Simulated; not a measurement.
# The crystal structure of K₂PdC₂

K₂PdC₂ (space group P3̄m1, No. 164), a = 5.087 Å and c = 5.227 Å. The picture shows the structure after relaxing cell and atoms with PBEsol.

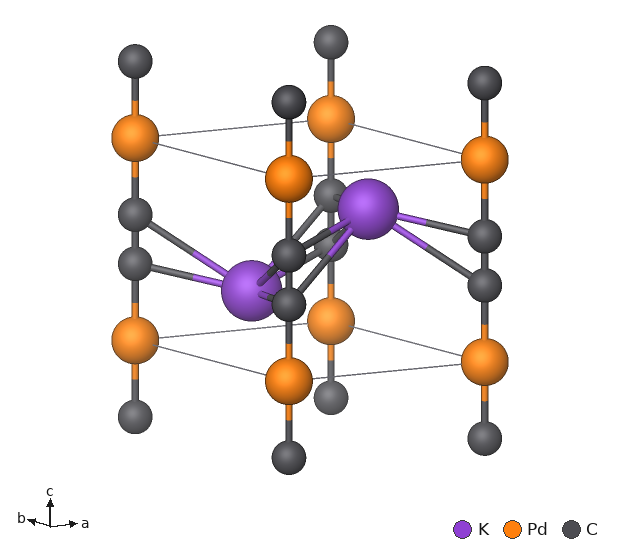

The frame is the conventional cell. Atoms beyond the cell are drawn where they complete the neighbours of those inside.

## Questions

1. How many C atoms surround each K, and how far away?
2. How many C atoms surround each Pd, and how are they arranged?

## Answers

1. Six C, three at 2.98 Å and three at 3.44 Å.
2. Two C, in a straight line, 1.98 Å away.

The structure is taken as given: this run doesn't tell whether it is the form that the compound takes at room conditions.

The run (cell relaxation, PBEsol, K2PdC2, 5 atoms, k-mesh 6×6×5, cutoff 420 eV) took 4.8 s on 4 threads of Arm Neoverse V2, shared host.
